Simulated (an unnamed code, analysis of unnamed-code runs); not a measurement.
## A hop of O in GeP2O7 (P-1), charge 0

Wanted: path and barrier of a jump of O in GeP2O7 (P-1) at charge 0. The case: V_O hop (2.5 Å), in a cell of 40 host atoms with 1 O taken out.

Program: the unnamed code. Level of theory: plane-wave PAW DFT, PBEsol; nudged elastic band between two relaxed defect structures. Results are calculated unless marked as measured.

### 1. The starting structure

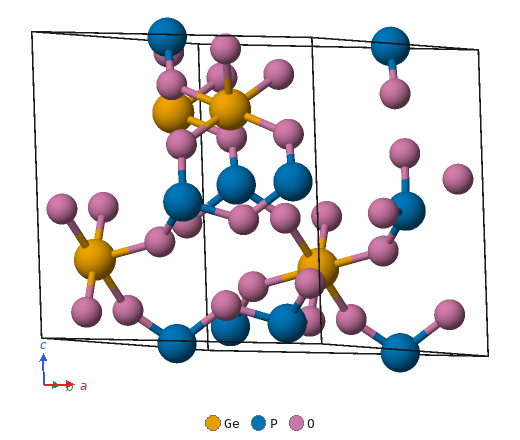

Start, viewed slightly off an axis; germanium orange, phosphorus blue, oxygen pink. Bonds to atoms that aren't drawn are left out. Some periodic images of atoms are drawn too.

The cell holds 39 atoms: 4 Ge, 8 P and 27 O. Its edges and angles: a = 7.146 Å, b = 9.188 Å, c = 7.790 Å, α = 89.8°, β = 93.4°, γ = 68.7°. It derives from GeP2O7 (space group P-1). Nearest the centre at fractional (0.451, 0.746, 0.733): P11 at 0.90 Å, O28 at 1.23 Å, O22 at 2.19 Å, O36 at 2.23 Å, Ge4 at 2.97 Å, O20 at 3.05 Å, Ge2 at 3.08 Å, O17 at 3.15 Å.

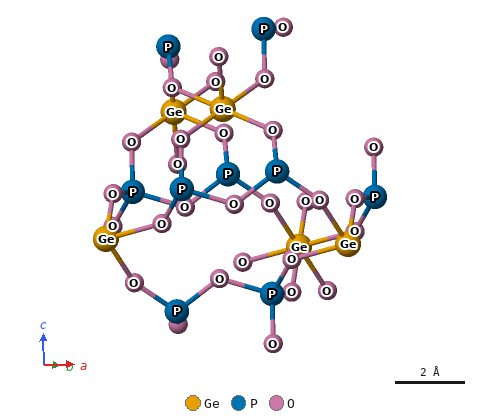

The atoms within 5 Å of the centre.

The cell's shortest repeat is 7.1 Å.

### 2. Relaxation of the start point, charge 0

A barrier is counted from a minimum, so both ends are relaxed first. Small random displacements break the symmetry of the ideal sites, so that the defect can distort if it gains by it.

File q0.start/input.yaml:

```yaml
crystal:
  lattice:
    - [2.89999901, 6.53140998, -0.0018195]
    - [-6.46768044, 6.52599553, -0.00755796]
    - [-0.38725102, -0.32745982, 7.77378949]
  atoms:
    - { symbol: Ge, position: [0.0, 0.5, 0.5] }
    - { symbol: Ge, position: [0.5, 0.0, 0.5] }
    - { symbol: Ge, position: [0.0, 0.0, 0.0] }
    - { symbol: Ge, position: [0.5, 0.5, 0.0] }
    - { symbol: P, position: [0.07080749, 0.18308715, 0.3106865] }
    - { symbol: P, position: [0.57080749, 0.68308715, 0.3106865] }
    - { symbol: P, position: [0.42919251, 0.31691285, 0.6893135] }
    - { symbol: P, position: [0.92919251, 0.81691285, 0.6893135] }
    - { symbol: P, position: [0.17035595, 0.69077021, 0.23712346] }
    - { symbol: P, position: [0.67035595, 0.19077021, 0.23712346] }
    - { symbol: P, position: [0.32964405, 0.80922979, 0.76287654] }
    - { symbol: P, position: [0.82964405, 0.30922979, 0.76287654] }
    - { symbol: O, position: [0.07068426, 0.86517353, 0.19358767] }
    - { symbol: O, position: [0.57068426, 0.36517353, 0.19358767] }
    - { symbol: O, position: [0.92931574, 0.13482647, 0.80641233] }
    - { symbol: O, position: [0.22437449, 0.07012838, 0.43941711] }
    - { symbol: O, position: [0.72437449, 0.57012838, 0.43941711] }
    - { symbol: O, position: [0.27562551, 0.42987162, 0.56058289] }
    - { symbol: O, position: [0.77562551, 0.92987162, 0.56058289] }
    - { symbol: O, position: [0.36446521, 0.6681179, 0.3641005] }
    - { symbol: O, position: [0.86446521, 0.1681179, 0.3641005] }
    - { symbol: O, position: [0.13553479, 0.8318821, 0.6358995] }
    - { symbol: O, position: [0.63553479, 0.3318821, 0.6358995] }
    - { symbol: O, position: [0.44884715, 0.14645121, 0.67606487] }
    - { symbol: O, position: [0.94884715, 0.64645121, 0.67606487] }
    - { symbol: O, position: [0.05115285, 0.35354879, 0.32393513] }
    - { symbol: O, position: [0.55115285, 0.85354879, 0.32393513] }
    - { symbol: O, position: [0.47333219, 0.85600701, 0.65905972] }
    - { symbol: O, position: [0.97333219, 0.35600701, 0.65905972] }
    - { symbol: O, position: [0.02666781, 0.64399299, 0.34094028] }
    - { symbol: O, position: [0.52666781, 0.14399299, 0.34094028] }
    - { symbol: O, position: [0.40448681, 0.36136239, 0.87815665] }
    - { symbol: O, position: [0.90448681, 0.86136239, 0.87815665] }
    - { symbol: O, position: [0.09551319, 0.13863761, 0.12184335] }
    - { symbol: O, position: [0.59551319, 0.63863761, 0.12184335] }
    - { symbol: O, position: [0.26012337, 0.90808429, 0.92051838] }
    - { symbol: O, position: [0.76012337, 0.40808429, 0.92051838] }
    - { symbol: O, position: [0.23987663, 0.59191571, 0.07948162] }
    - { symbol: O, position: [0.73987663, 0.09191571, 0.07948162] }
basis:
  ecutwfc: 420
  xc_grid: 2
hamiltonian:
  xc: pbesol
kpoints:
  mp_grid: { grid: [1, 1, 1] }
scf:
  occupations: { method: fixed }
  max_iter: 100
output:
  forces: true
relax:
  f_tol: 0.02
  max_steps: 70
  random_displacement: { amplitude: 0.03, seed: 7013 }
```

On the command line:

```sh
$ dft run input.yaml --threads 4 --pin off --max-ram 7536MiB --backend cpu --events-out ev --progress --plain --runs-dir out
```

Numbers of over 12 decimals in the logs are rounded to 6 here.

The log of the run:

```text
[... repeated set-up lines and file paths are left out, and long positions are rounded to six places ...]
The last accepted step is kept in <dir> (removed where the run ends without a failure and the disk answers)
Engine: dft, x86_64-unknown-linux-gnu
Pseudopotentials: kind: paw
Pseudopotential: Ge, paw, valence charge 14, recommended cutoff 420 eV (normal), Ge.paw
Pseudopotential: P, paw, valence charge 5, recommended cutoff 420 eV (normal), P.paw
Pseudopotential: O, paw, valence charge 6, recommended cutoff 420 eV (normal), O.paw
Functional definition: PBEsol
  exchange = pbesol_x
  correlation = pbesol_c
Crystal: 39 atoms, lattice volume = 475.514 Å³
Basis set: ecut = 420 eV, 9261 PW (Γ), exchange–correlation on 96×128×108 points (8 copies of the dense FFT grid, shifted against one another)
Bands: 168, of which v1, the nominal top of the filled ones, is band 129 counted from 1 (128 counted from 0)
Symmetry: 1 space group operations
k-points: 1
Non-local potential: Ge, projectors of the file, l = 0: 2, l = 1: 2, l = 2: 3, l = 3: 1
Non-local potential: P, projectors of the file, l = 0: 2, l = 1: 2, l = 2: 2
Non-local potential: O, projectors of the file, l = 0: 2, l = 1: 2, l = 2: 1
PAW form: soft (Blöchl's): semilocal exchange-correlation on the pseudo side does not see the compensation charge
PAW frozen core: Ge, regenerated for the run's functional, and the local potential with it (the file was generated under x = pbe(κ = 0.804, μ = 0.219515), c = pbe(β = 0.066725))
PAW frozen core: P, regenerated for the run's functional, and the local potential with it (the file was generated under x = pbe(κ = 0.804, μ = 0.219515), c = pbe(β = 0.066725))
PAW frozen core: O, regenerated for the run's functional, and the local potential with it (the file was generated under x = pbe(κ = 0.804, μ = 0.219515), c = pbe(β = 0.066725))
PAW one-centre angular grid: Ge, 590 points (default); XC on 64 Gauss nodes
PAW one-centre angular grid: P, 110 points (default); XC on 64 Gauss nodes
PAW one-centre angular grid: O, 110 points (default); XC on 64 Gauss nodes
Initial density: superposition of atomic densities (neutral atoms: chi_scale 0, normalization atom), corrected by the library's trained network
Initial wavefunctions: pseudopotential atomic-orbital guess
Functional: x = pbesol(κ = 0.804, μ = 0.123457), c = pbesol(β = 0.046)
SCF iter   1: F=—  HF=-38086.244627 eV  |F-HF|=—  |Δ(HF+E_count)|=         —  Δρ=1.25e-2  dr2=5.77e-1  ethr=1.77e-3  ⟨swp⟩=6.0  Hψ=612  notcnv=0  defer=37
preconditioner: auto → Resta (q_TF=auto, 2.464 Å⁻¹)  ε∞=3.0  [insulator: Δε(μ)=2.609 eV  Ē_g=19.111 eV  n_scr=120 (ndim 8)  ℏωp=27.4 eV  f_vac=0.167  ε∞_Penn≈3.0]
SCF iter   2: F=—  HF=-38086.077944 eV  |F-HF|=—  |Δ(HF+E_count)|=   1.67e-1  Δρ=2.40e-3  dr2=1.72e-2  ethr=2.24e-4  ⟨swp⟩=3.0  Hψ=262  notcnv=0  defer=37
SCF iter   3: F=—  HF=-38086.076853 eV  |F-HF|=—  |Δ(HF+E_count)|=   1.09e-3  Δρ=1.15e-3  dr2=5.08e-3  ethr=6.65e-6  ⟨swp⟩=3.0  Hψ=290  notcnv=0  defer=33
automatic band count: iteration 3 solves 164 bands in place of 168: the levels show a gap, and the empty bands left out lie too high to hold charge; the band table lists the bands solved (type scf.n_extra_bands for more)
SCF iter   4: F=—  HF=-38086.078429 eV  |F-HF|=—  |Δ(HF+E_count)|=   1.58e-3  Δρ=4.28e-4  dr2=6.97e-4  ethr=1.97e-6  ⟨swp⟩=2.0  Hψ=217  notcnv=0  defer=33
SCF iter   5: F=—  HF=-38086.078430 eV  |F-HF|=—  |Δ(HF+E_count)|=   1.16e-6  Δρ=1.33e-4  dr2=8.97e-5  ethr=2.70e-7  ⟨swp⟩=3.0  Hψ=264  notcnv=0  defer=33
SCF iter   6: F=—  HF=-38086.078474 eV  |F-HF|=—  |Δ(HF+E_count)|=   4.35e-5  Δρ=6.30e-5  dr2=1.85e-5  ethr=3.48e-8  ⟨swp⟩=3.0  Hψ=261  notcnv=0  defer=33
SCF iter   7: F=-38086.078482 eV  HF=-38086.078480 eV  |F-HF|=1.79e-6  |Δ(HF+E_count)|=   6.46e-6  Δρ=2.20e-5  dr2=2.58e-6  ethr=3.88e-9  ⟨swp⟩=5.0  Hψ=531  notcnv=0
SCF 1 converged in 7 iterations: F = -38086.078482 eV  dr2 = 2.58e-6
  greatest PAW one-centre occupation: 0.999 electrons in one spin orbital (limit 2), on the Ge atom at site 1 (counted from 0), in its partial waves of l = 2
relax step   1: F+E_penalty+E_count = -38086.07848214 eV  Δ(F+E_penalty+E_count) = +0.000e0 eV  max|allowed force component| = 3.263e0 eV/Å  Δτ_max = 0.0000 Å  (7 SCF iters, dr2 threshold 1.00e-5 eV, accepted)
[... the SCF cycles and remarks between the steps are left out from here to the last step ...]
relax step   2: F+E_penalty+E_count = -38086.67427806 eV  Δ(F+E_penalty+E_count) = -5.958e-1 eV  max|allowed force component| = 1.845e0 eV/Å  Δτ_max = 0.1205 Å  (6 SCF iters, dr2 threshold 1.00e-4 eV, accepted)
relax step   3: F+E_penalty+E_count = -38086.84939883 eV  Δ(F+E_penalty+E_count) = -1.751e-1 eV  max|allowed force component| = 1.032e0 eV/Å  Δτ_max = 0.2000 Å  (6 SCF iters, dr2 threshold 1.00e-4 eV, accepted)
relax step   4: F+E_penalty+E_count = -38086.97308379 eV  Δ(F+E_penalty+E_count) = -1.237e-1 eV  max|allowed force component| = 4.577e-1 eV/Å  Δτ_max = 0.1563 Å  (6 SCF iters, dr2 threshold 1.00e-4 eV, accepted)
relax step   5: F+E_penalty+E_count = -38087.06519480 eV  Δ(F+E_penalty+E_count) = -9.211e-2 eV  max|allowed force component| = 9.240e-2 eV/Å  Δτ_max = 0.0928 Å  (6 SCF iters, dr2 threshold 4.12e-5 eV, accepted)
relax step   6: F+E_penalty+E_count = -38087.06998580 eV  Δ(F+E_penalty+E_count) = -4.791e-3 eV  max|allowed force component| = 6.574e-2 eV/Å  Δτ_max = 0.0238 Å  (7 SCF iters, dr2 threshold 5.34e-7 eV, accepted)
SCF iter   1: F=—  HF=-38087.070311 eV  |F-HF|=—  |Δ(HF+E_count)|=         —  Δρ=8.57e-4  dr2=1.36e-3  ethr=4.68e-6  ⟨swp⟩=4.0  Hψ=294  notcnv=0  defer=33
automatic band count: iteration 1 solves 164 bands in place of 168: the levels show a gap, and the empty bands left out lie too high to hold charge; the band table lists the bands solved (type scf.n_extra_bands for more)
SCF iter   2: F=—  HF=-38087.069992 eV  |F-HF|=—  |Δ(HF+E_count)|=   3.19e-4  Δρ=4.44e-4  dr2=3.60e-4  ethr=5.25e-7  ⟨swp⟩=3.0  Hψ=306  notcnv=0  defer=33
SCF iter   3: F=—  HF=-38087.069939 eV  |F-HF|=—  |Δ(HF+E_count)|=   5.26e-5  Δρ=1.70e-4  dr2=1.07e-4  ethr=1.39e-7  ⟨swp⟩=2.0  Hψ=260  notcnv=0  defer=33
SCF iter   4: F=—  HF=-38087.069912 eV  |F-HF|=—  |Δ(HF+E_count)|=   2.67e-5  Δρ=2.94e-5  dr2=3.13e-6  ethr=4.14e-8  ⟨swp⟩=2.0  Hψ=231  notcnv=0  defer=33
SCF iter   5: F=—  HF=-38087.070705 eV  |F-HF|=—  |Δ(HF+E_count)|=   7.93e-4  Δρ=1.27e-5  dr2=6.47e-7  ethr=1.21e-9  ⟨swp⟩=4.0  Hψ=376  notcnv=0  defer=33
SCF iter   6: F=-38087.070705 eV  HF=-38087.070705 eV  |F-HF|=7.39e-9  |Δ(HF+E_count)|=   4.39e-9  Δρ=4.56e-6  dr2=9.10e-8  ethr=3.88e-11  ⟨swp⟩=4.0  Hψ=653  notcnv=0
SCF 7 converged in 6 iterations: F = -38087.070705 eV  dr2 = 9.10e-8
relax step   7: F+E_penalty+E_count = -38087.07070527 eV  Δ(F+E_penalty+E_count) = -7.195e-4 eV  max|allowed force component| = 1.475e-2 eV/Å  Δτ_max = 0.0064 Å  (6 SCF iters, accepted)
SCF converged after 6 iterations
Free energy (F): -38087.070705 eV
Harris-Foulkes:  -38087.070705 eV  (|F-HF|=7.39e-9)
Internal energy: -38087.070705 eV  (E = F + TS)
E sigma→0 (E₀):  -38087.070705 eV
Fermi energy:    4.140394 eV
--- Per-component energies (eV) ---
  E_band       = -1625.029843
  E_kinetic    = 5846.738180
  E_local      = -26156.222031  (includes V_loc(G=0)·N_el)
  E_nonlocal   = 3264.215123
  E_hartree    = 10523.896418
  E_xc         = -2760.431449
  E_vxc        = -3277.219379  (∫ρ·V_xc dr)
  E_paw        = -16510.295641  (= ΣΔE_a)
  E_vpaw       = -2350.406245  (= ΣTr[D̂ρ^β])
  E_aug_tail   = 0.068812  (compensation charges beyond the density's cutoff)
  E_ewald      = -12300.033405
  E_core_change = 4.993287  (= ΣΔE_core)
  E_smearing   = -0.000000  (= −TS)
  E_closure    = 0.000000  (closes the sum)
  Σ components = -38087.070705   (vs F -38087.070705, Δ=0.00e0)
--- Forces (eV/Å), atoms counted from 1 ---
  atom   1  Ge    -0.00676939     0.00156686     0.00475022
  atom   2  Ge     0.00881445    -0.00465904     0.00164790
  atom   3  Ge    -0.00306405     0.01422529    -0.00518232
  atom   4  Ge    -0.00573630     0.00015050    -0.00420179
  atom   5  P      0.00743584    -0.00125366     0.00146929
  atom   6  P     -0.00934789    -0.00175857    -0.00746508
  atom   7  P      0.00783596    -0.00815290     0.00956486
  atom   8  P      0.00170700     0.01475460     0.00224882
  atom   9  P     -0.00501266     0.00349875    -0.00116738
  atom  10  P     -0.00315075    -0.00620900    -0.00139855
  atom  11  P      0.00557026     0.01351392    -0.00406632
  atom  12  P     -0.00647863    -0.00209293    -0.00240849
  atom  13  O      0.00240876    -0.00311189     0.00125070
  atom  14  O      0.00325610    -0.00041300     0.00123834
  atom  15  O      0.00643420     0.00218593     0.00417289
  atom  16  O     -0.00337186    -0.00176758    -0.00449026
  atom  17  O      0.00692889     0.00733362     0.00382070
  atom  18  O     -0.00943297    -0.00556406    -0.00569472
  atom  19  O      0.00232542    -0.00471442     0.00410209
  atom  20  O      0.00173477     0.00239072    -0.00018680
  atom  21  O     -0.00131195    -0.00025573    -0.00481299
  atom  22  O      0.00024624    -0.00791716     0.00318240
  atom  23  O      0.00300457     0.00224525     0.00062880
  atom  24  O     -0.00815379     0.00187325     0.00451388
  atom  25  O     -0.00076326    -0.00135423    -0.00200311
  atom  26  O      0.00213415     0.00172804    -0.00403391
  atom  27  O      0.00543458    -0.00211204     0.00049121
  atom  28  O      0.00142877    -0.00684343    -0.00095754
  atom  29  O      0.00047927     0.00099306    -0.00085622
  atom  30  O      0.00180600     0.00106697    -0.00091913
  atom  31  O      0.00048343    -0.00164245     0.00226178
  atom  32  O     -0.00169946    -0.00244179    -0.00033865
  atom  33  O      0.00105994    -0.00732215    -0.00522940
  atom  34  O     -0.00417593     0.00007366     0.00138680
  atom  35  O      0.00117116     0.00298760     0.00047359
  atom  36  O     -0.01029796    -0.00485646     0.00447905
  atom  37  O      0.00778085    -0.00266320     0.00186260
  atom  38  O      0.00107296     0.00127008     0.00118491
  atom  39  O     -0.00182290     0.00531166     0.00071284
  max |Σ_I F_I| component: 6.41e-5 eV/Å
--- Relaxed structure (7 steps of the walk, 7 accepted, 0 SCFs on fresh bases) ---
  F+E_penalty+E_count = -38087.07070527 eV   max|allowed force component| = 1.475e-2 eV/Å
  atoms:
    - { symbol: Ge, position: [-0.001544, 0.499100, 0.497018] }
    - { symbol: Ge, position: [0.502683, -0.002810, 0.508624] }
    - { symbol: Ge, position: [-0.001673, -0.000982, 0.001148] }
    - { symbol: Ge, position: [0.496985, 0.509814, -0.004258] }
    - { symbol: P, position: [0.072415, 0.180523, 0.312857] }
    - { symbol: P, position: [0.569400, 0.682505, 0.312741] }
    - { symbol: P, position: [0.428092, 0.321831, 0.681305] }
    - { symbol: P, position: [0.933308, 0.811742, 0.692454] }
    - { symbol: P, position: [0.167205, 0.692286, 0.236228] }
    - { symbol: P, position: [0.668797, 0.191539, 0.236379] }
    - { symbol: P, position: [0.347005, 0.788697, 0.782960] }
    - { symbol: P, position: [0.827292, 0.313289, 0.758573] }
    - { symbol: O, position: [0.068670, 0.866788, 0.197939] }
    - { symbol: O, position: [0.572312, 0.365101, 0.184191] }
    - { symbol: O, position: [0.917479, 0.141650, 0.812108] }
    - { symbol: O, position: [0.224999, 0.067762, 0.444149] }
    - { symbol: O, position: [0.722740, 0.563510, 0.437033] }
    - { symbol: O, position: [0.275935, 0.432051, 0.549453] }
    - { symbol: O, position: [0.782597, 0.930024, 0.563613] }
    - { symbol: O, position: [0.363106, 0.666163, 0.361885] }
    - { symbol: O, position: [0.862786, 0.170210, 0.363415] }
    - { symbol: O, position: [0.149327, 0.809097, 0.647695] }
    - { symbol: O, position: [0.635191, 0.334659, 0.629121] }
    - { symbol: O, position: [0.449481, 0.150074, 0.680515] }
    - { symbol: O, position: [0.940930, 0.643646, 0.673786] }
    - { symbol: O, position: [0.051985, 0.351414, 0.324487] }
    - { symbol: O, position: [0.552800, 0.851243, 0.333139] }
    - { symbol: O, position: [0.483320, 0.845608, 0.673481] }
    - { symbol: O, position: [0.979309, 0.352708, 0.658492] }
    - { symbol: O, position: [0.022514, 0.641448, 0.333451] }
    - { symbol: O, position: [0.526036, 0.144407, 0.341385] }
    - { symbol: O, position: [0.394909, 0.380803, 0.865156] }
    - { symbol: O, position: [0.903051, 0.858883, 0.880527] }
    - { symbol: O, position: [0.096246, 0.137078, 0.123600] }
    - { symbol: O, position: [0.592954, 0.646034, 0.120524] }
    - { symbol: O, position: [0.255543, 0.908274, 0.924185] }
    - { symbol: O, position: [0.749746, 0.427981, 0.904146] }
    - { symbol: O, position: [0.236834, 0.597338, 0.074827] }
    - { symbol: O, position: [0.739132, 0.089212, 0.081051] }
```

Elapsed: 5.8 s, on 4 threads of AMD EPYC 9R45, shared host; peak memory 0.63 GiB; 19 s of CPU time.

Step by step:

```tsv
step	energy less that of the first step (eV)	largest force component (eV/Å)
1	0.0000	3.2625
2	-0.5958	1.8447
3	-0.7709	1.0322
4	-0.8946	0.4577
5	-0.9867	0.0924
6	-0.9915	0.0657
7	-0.9922	0.0148
```

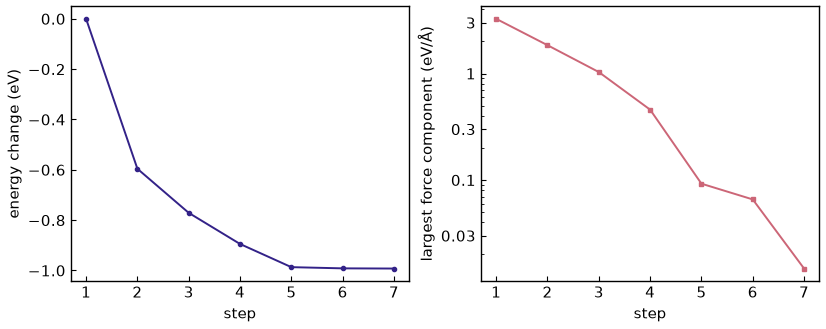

Energy and largest force along the relaxation.

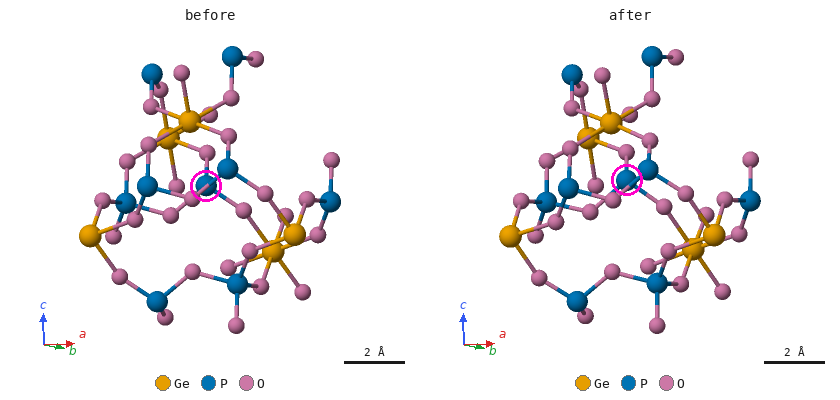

Before and after: the atoms that start within 5 Å of the centre. P11, which moves most, is ringed if it is among them.

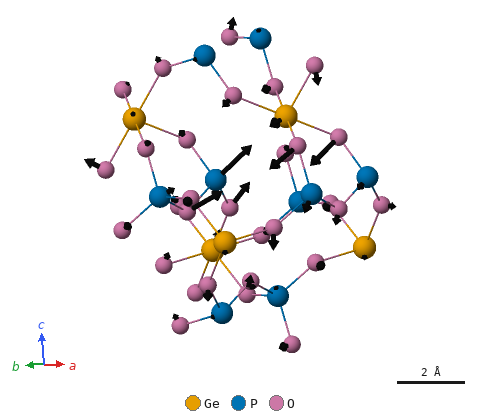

Displacements in the relaxation from the typed sites near the centre, exaggerated, the mean shift taken out; the longest in the cell stands for 0.24 Å.

The atoms that moved most (Å, from the sites as typed, ahead of the random displacement, the mean shift of all atoms taken out):

```tsv
atom	dx	dy	dz	length
P11	0.175	-0.025	0.155	0.235
O22	0.183	-0.060	0.091	0.213
O37	-0.152	0.070	-0.129	0.211
O32	-0.148	0.071	-0.102	0.194
O28	0.091	-0.005	0.111	0.143
O15	-0.081	-0.032	0.043	0.097
Ge4	-0.070	0.048	-0.034	0.092
O18	-0.009	0.022	-0.088	0.091
```

Final coordinates:

```xyz
39
Lattice="2.9000 6.5314 -0.0018 -6.4677 6.5260 -0.0076 -0.3873 -0.3275 7.7738" Properties=species:S:1:pos:R:3 pbc="T T T"
Ge   -3.4250    3.0843    3.8599
Ge    1.2790    3.0983    3.9530
Ge    0.0011   -0.0177    0.0089
Ge   -1.8544    6.5745   -0.0379
P    -1.0787    1.5486    2.4306
P    -2.8841    8.0706    2.4250
P    -1.1039    4.6732    5.2931
P    -2.8117   11.1665    5.3752
P    -4.0841    5.5326    1.8308
P     0.6092    5.5408    1.8349
P    -4.3979    7.1571    6.0800
P     0.0791    7.1995    5.8931
O    -5.4836    6.0403    1.5321
O    -0.7730    6.0603    1.4281
O     1.4301    6.6509    6.3104
O     0.0422    1.7663    3.4518
O    -1.7179    8.2549    3.3918
O    -2.2069    4.4419    4.2676
O    -3.9638   10.9962    4.3730
O    -3.3957    6.6005    2.8075
O     1.2605    6.6270    2.8223
O    -5.0508    6.0434    5.0287
O    -0.5660    6.1267    4.8870
O     0.0693    3.6923    5.2882
O    -1.6951   10.1254    5.2313
O    -2.2477    2.5266    2.5197
O    -4.0315    9.0567    2.5823
O    -4.3283    8.4547    5.2282
O     0.3038    8.4824    5.1145
O    -4.2125    4.2239    2.5873
O     0.4593    4.2664    2.6518
O    -1.6527    4.7811    6.7219
O    -3.2771   11.2149    6.8369
O    -0.6553    1.4827    0.9596
O    -2.5055    8.0494    0.9310
O    -5.4912    7.2938    7.1771
O    -0.9439    7.3938    7.0240
O    -3.2055    5.4206    0.5767
O     1.5351    5.3832    0.6281
```

Neighbours of O28 at the end:

```tsv
atom	distance (Å)
P11	1.554
Ge2	1.937
O22	2.525
O36	2.549
O19	2.706
O24	2.720
O27	2.730
O16	2.758
```

Read from the output:

```
free energy                                                                                       : -38087.0707 eV
largest move from the ideal geometry of this structure, a common shift of the far atoms taken out : 0.2688 Å
```

The relaxation gained 0.992 eV and ended with a largest force component of 0.015 eV/Å.

(Continued in part 2 of 4.)

[Logs are printed without paths, hosts, clocks, repeated set-up lines and the standing remarks that a program may print on its own settings, such as how far it seeks lower states.]

[Hosts, paths, dates, database ids (printed as entryN), source tags and the programs' standing remarks are cut or masked in the printed files.]
